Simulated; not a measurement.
**Run report: C, single-point calculation**

The run: single-point calculation of C (I4₁/amd, 4 atoms in the cell). Method and program: DFT PBEsol, scalar-relativistic, plane waves, PAW, no spin polarisation.

The structure derives from an entry of the Crystallography Open Database. It belongs to a series of runs on one base structure; here: band edges of the strained film's bulk. Figures and captions count atoms from 1; the log counts them from 0 in places.

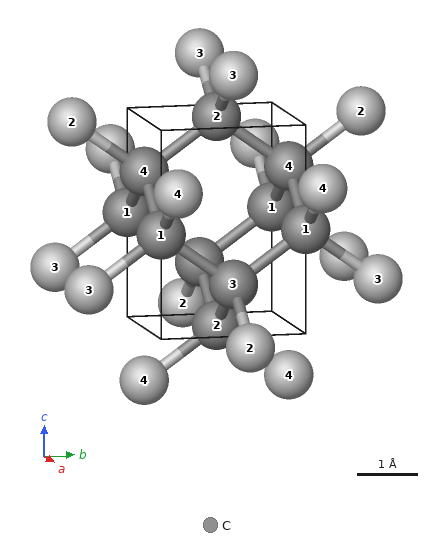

The structure as given in the input (ball-and-stick view of the reduced cell, seen slightly off an axis; neighbours outside the cell are drawn fainter; atoms are numbered from 1 in the order of the input). Near neighbours in the crystal (not all of them lie inside the picture): C has 4 C at 1.55 Å.

Input
```yaml
crystal:
  lattice:
    - [3.5809658789, 0.0, 9.172e-07]
    - [0.0, 3.5809658789, 0.0]
    - [-1.7904824884, 0.0, 1.7733809159]
  atoms:
    - { symbol: C, position: [0.0, 0.4999998545, 0.0] }
    - { symbol: C, position: [0.5, -1.455e-07, 0.0] }
    - { symbol: C, position: [0.5, 0.2500001455, 0.5] }
    - { symbol: C, position: [0.0, 0.7500001455, 0.5] }
basis:
  ecutwfc: 420
kpoints:
  mp_grid: { grid: [8, 8, 15] }
  band_path: { path: [VBM, CBM], npoints: 2 }
hamiltonian:
  xc: pbesol
scf:
  occupations: { method: gaussian, width: 0.02 }
output:
  forces: true
  stress: true
  eigenvalues: true
```

Run as:
```bash
dft run input.yaml --threads 4 --pin off --max-ram 10240MiB --backend cpu --events-out ev --progress --plain --runs-dir out
```

Log
```
Warning: the atoms were moved onto the symmetric positions of the space group found under crystal.symmetry.tolerance 1.0e-5 (fractional; no operation is sought that the atoms, as they stand in a round, miss by more than twice it, and no atom is moved by as much as it), and the run uses the moved positions. Before a round's move an operation carried an atom to 1.04e-6 Å from where it should land, the largest such distance. Atom 0 (counting from 0) moved farthest, by 5.21e-7 Å; the longest move in fractions of the cell, of whichever atom, is 0.01 of the tolerance, in 1 round. To run the atoms as typed, lower crystal.symmetry.tolerance until the operations that they miss are no longer found, or set crystal.symmetry.detect: false (a key that needs symmetry detection or time reversal refuses this as the deck is read). The positions used, in the order of the run's atom list: position: [0.0, 0.5, 0.0]; position: [0.5, 5.351948560468735e-17, 0.0]; position: [0.5, 0.25, 0.5]; position: [0.0, 0.75, 0.5]; The lattice was moved too: crystal.lattice misses the space group found at crystal.symmetry.tolerance 1.0e-5 in a digit that the deck types, which is why this is a warning: making the lattice exact moves one of its numbers by a whole unit of that number's last typed decimal, or more. The operation that it misses by the most changes a squared length by the fraction 1.02e-6. The run uses the lattice that is a stretch of the typed one, with no rotation, onto the one that keeps every operation to a double's rounding (on a very oblique basis the stretch itself rounds by more); the deck's lattice vector that moved farthest moved by 9.14e-7 Å. To run the lattice as typed, set crystal.symmetry.tolerance under 1.02e-6, the least fraction by which an operation that the lattice misses changes a squared length (the same key also sets how far an atom may lie from its image, so lowering it can lose operations that the atoms keep only within it), or set crystal.symmetry.detect: false, as for the atoms. crystal.lattice made exact, in Å and degrees: [[3.580965878900117, 2.029487003022165e-22, 3.2003089436113075e-9], [2.0294870030223631e-22, 3.5809658789, -7.733767548511014e-29], [-1.7904829410349297, -1.0147436288766691e-22, 1.7733813728999028]]. Pasted over the deck's crystal.lattice, beside positions in fractional coordinates, it runs the same cell (given as lengths and angles, that cell in the form's own orientation, a rigid turn of the misfit's size from the one run here, for which a checkpoint.post_process_only pass over this run's state can be refused: where this run relaxes nothing, give such a pass this deck's own crystal.lattice, as typed; behind a relaxation, as crystal.lattice, the state's own cell, identity.cell in its checkpoint.json), and a matrix so pasted ends this notice, except on a very skew basis of the lattice, where the rounding of the pasted numbers themselves can read as a misfit: the cell is then moved again, and that move is told again. The lattice as run is in this notice's lattice.as_run_ang field (Run.prep()["deck_notices"] in Python, the deck_notice line of an events file, deck_notices of dft run --dry-run=json, or deck_notices in record.json in the deck's checkpoint.write directory).
Warning: crystal.symmetry: narrowed to the stabiliser of the k-point mesh — unitary ops 16 → 8; excluded 8 operations that carry a point of the 8×8×15 mesh (shift [0, 0, 0]) off the mesh (the run samples exactly the mesh kpoints.mp_grid names, as under crystal.symmetry.detect: false, and its converged state has the mesh's symmetry, not the crystal's; ε∞, the Born charges and the force constants of a linear response (`dielectric:` by the response, `phonons.method: dfpt`) are averaged over those of the crystal's operations that the state keeps within a tolerance, where `mesh_tensors`, `unaveraged_element` or `gamma_mean_max_change_ev_ang2` stands beside them; a row that `dielectric.field_direction` solves alone is averaged likewise, with nothing beside; a Γ-centred mesh of equal divisions is mapped onto itself by every operation and keeps the whole group, as does a half-shifted one under kpoints.further_shifts: images)
Engine: dft, aarch64-unknown-linux-gnu
Pseudopotentials: kind: paw
Pseudopotential: C, paw, valence charge 4, recommended cutoff 420 eV (normal), C.paw
Functional definition: PBEsol
  exchange = pbesol_x
  correlation = pbesol_c
Crystal: 4 atoms, lattice volume = 22.741 Å³
Basis set: ecut = 420 eV, 451 PW (Γ), exchange–correlation on 48×48×36 points (8 copies of the dense FFT grid, shifted against one another)
Bands: 12, of which v1, the nominal top of the filled ones, is band 8 counted from 1 (7 counted from 0)
Symmetry: 8 space group operations
k-points: 305 of 960
Non-local potential: C, projectors of the file, l = 0: 2, l = 1: 2, l = 2: 1
PAW form: soft (Blöchl's): semilocal exchange-correlation on the pseudo side does not see the compensation charge
PAW frozen core: C, regenerated for the run's functional, and the local potential with it (the file was generated under x = pbe(κ = 0.804, μ = 0.2195149727645171), c = pbe(β = 0.06672455060314922))
PAW one-centre angular grid: C, 110 points (default); XC on 64 Gauss nodes
Initial density: superposition of atomic densities (neutral atoms: chi_scale 0, normalization atom), corrected by the library's trained network
Initial wavefunctions: pseudopotential atomic-orbital guess
Functional: x = pbesol(κ = 0.804, μ = 0.12345679012345678), c = pbesol(β = 0.046)
SCF iter   1: F=—  HF=-986.664000 eV  |F-HF|=—  |Δ(HF+E_count)|=         —  Δρ=5.19e-3  dr2=5.03e-3  ethr=1.77e-3  ⟨swp⟩=5.7  Hψ=20545  notcnv=0
preconditioner: auto → none  [insulator: Δε(μ)=3.762 eV  Ē_g=17.043 eV  σ=0.020 eV  W_gap=1.00  n_scr=6 (ndim 8)  ℏωp=31.1 eV  f_vac=0.000  D(μ)=0.00/eV (n_scr^D=0)  ε∞_Penn≈4.3]
SCF iter   2: F=—  HF=-986.662443 eV  |F-HF|=—  |Δ(HF+E_count)|=   1.56e-3  Δρ=1.89e-3  dr2=6.42e-4  ethr=3.14e-5  ⟨swp⟩=2.8  Hψ=9304  notcnv=0
SCF iter   3: F=—  HF=-986.662349 eV  |F-HF|=—  |Δ(HF+E_count)|=   9.41e-5  Δρ=2.38e-4  dr2=4.44e-6  ethr=4.01e-6  ⟨swp⟩=2.1  Hψ=6139  notcnv=0
SCF iter   4: F=—  HF=-986.662379 eV  |F-HF|=—  |Δ(HF+E_count)|=   3.04e-5  Δρ=2.61e-5  dr2=6.34e-8  ethr=2.77e-8  ⟨swp⟩=2.2  Hψ=6067  notcnv=0
iter 5 did not close the SCF: its close was put off for the readings that it lacked (scf_convergence_deferred on its scf_iter line)
SCF iter   5: F=-986.662379 eV  HF=-986.662379 eV  |F-HF|=2.18e-10  |Δ(HF+E_count)|=   1.96e-8  Δρ=5.98e-6  dr2=1.79e-9  ethr=3.96e-10  ⟨swp⟩=2.1  Hψ=6110  notcnv=0
SCF iter   6: F=-986.662379 eV  HF=-986.662379 eV  |F-HF|=0.00e0  |Δ(HF+E_count)|=  2.82e-10  Δρ=1.06e-7  dr2=1.36e-12  ethr=1.12e-11  ⟨swp⟩=1.4  Hψ=10266  notcnv=0
the search or the solves at the SCF's close seem to have found levels that the self-consistency loop had missed (the run counts 1). By its estimate they hold under 1e-12 electrons; where the run keeps them, the occupations were computed again with them
SCF 1 converged in 6 iterations: F = -986.662379 eV  dr2 = 1.36e-12
  greatest PAW one-centre occupation: 0.641 electrons in one spin orbital (limit 2), on the C atom at site 3 (counted from 0), in its partial waves of l = 0
NSCF: frozen V_eff on 80 k-points
NSCF: frozen V_eff on 80 k-points
NSCF: frozen V_eff on 80 k-points
NSCF: frozen V_eff on 80 k-points
NSCF: frozen V_eff on 80 k-points
NSCF: frozen V_eff on 5 k-points
NSCF: frozen V_eff on 46 k-points
NSCF: frozen V_eff on 67 k-points
NSCF: frozen V_eff on 42 k-points
NSCF: frozen V_eff on 23 k-points
NSCF: frozen V_eff on 27 k-points
NSCF: frozen V_eff on 33 k-points
NSCF: frozen V_eff on 10 k-points
NSCF: frozen V_eff on 10 k-points
NSCF: frozen V_eff on 12 k-points
NSCF: frozen V_eff on 12 k-points
NSCF: frozen V_eff on 26 k-points
NSCF: frozen V_eff on 26 k-points
NSCF: frozen V_eff on 10 k-points
NSCF: frozen V_eff on 10 k-points
NSCF: frozen V_eff on 19 k-points
NSCF: frozen V_eff on 15 k-points
NSCF: frozen V_eff on 5 k-points
NSCF: frozen V_eff on 6 k-points
NSCF: frozen V_eff on 6 k-points
NSCF: frozen V_eff on 3 k-points
SCF converged after 6 iterations
Free energy (F): -986.662379 eV
Harris-Foulkes:  -986.662379 eV  (|F-HF|=0.00e0)
Internal energy: -986.662379 eV  (E = F + TS)
E sigma→0 (E₀):  -986.662379 eV
Fermi energy:    15.237252 eV
--- Per-component energies (eV) ---
  E_band       = 68.121872
  E_kinetic    = 367.504689
  E_local      = -243.581205  (includes V_loc(G=0)·N_el)
  E_nonlocal   = 106.683805
  E_hartree    = 52.669136
  E_xc         = -193.350507
  E_vxc        = -240.754725  (∫ρ·V_xc dr)
  E_paw        = -381.283842  (= ΣΔE_a)
  E_vpaw       = -27.068998  (= ΣTr[D̂ρ^β])
  E_aug_tail   = 0.000038  (compensation charges beyond the density's cutoff)
  E_ewald      = -695.388896
  E_core_change = 0.084402  (= ΣΔE_core)
  E_smearing   = -0.000000  (= −TS)
  E_closure    = -0.000000  (closes the sum)
  Σ components = -986.662379   (vs F -986.662379, Δ=0.00e0)
--- Forces (eV/Å), atoms counted from 1 ---
  atom   1  C     -0.00000000    -0.00002555     0.00000000
  atom   2  C     -0.00000000    -0.00002555     0.00000000
  atom   3  C      0.00000000     0.00002555     0.00000000
  atom   4  C      0.00000000     0.00002555     0.00000000
  max |Σ_I F_I| component: 1.73e-18 eV/Å
--- Stress (GPa, compression-positive) ---
       -8.723795       0.000000      -0.000082
        0.000000      -8.724225      -0.000000
       -0.000082      -0.000000       0.001698
  P = ⅓ Tr σ = -5.8154 GPa (-58.154 kbar)
--- Band table (eV; the first three rows and the last of 305) ---
  k-point 0: bands = ["-8.2423", "0.4371", "0.4371", "6.9667", "6.9667", "13.2005", "13.2005", "13.3433", "17.9259", "17.9259", "18.7045", "18.8215"]
  k-point 1: bands = ["-8.0759", "0.5449", "0.5449", "6.6051", "6.6051", "12.5727", "12.5727", "12.9469", "18.5661", "18.5990", "18.5990", "19.5834"]
  k-point 2: bands = ["-7.5782", "0.8336", "0.8336", "5.7964", "5.7964", "11.2852", "11.2852", "11.8631", "18.2077", "20.3404", "20.3404", "21.2685"]
  k-point 304: bands = ["-2.5387", "-2.5387", "-0.0058", "-0.0058", "10.3414", "10.3414", "10.3767", "10.3767", "21.5618", "21.5618", "21.6446", "21.6446"]
```

Key numbers

| quantity | value |
| --- | --- |
| outcome | converged |
| space group (tolerance 0.01 Å) | I4₁/amd (141) |
| electrons treated | 16 |
| free energy | −986.6624 eV |
| Fermi energy | 15.237 eV |
| gap on the k-point mesh | 3.79 eV |
| gap on the band path | 3.76 eV |
| pressure | −5.82 GPa |
| largest force (length of the vector) | under 0.001 eV/Å |
| hardware | 4 threads of Arm Neoverse V1, 24 GiB of memory available, shared host |
| wall time | 3.5 s (CPU time 12 s) |
| peak memory | 0.35 GiB |

Notes

The program warns: the structure was made exactly symmetric; the k-point mesh lowers the symmetry that the run can use.
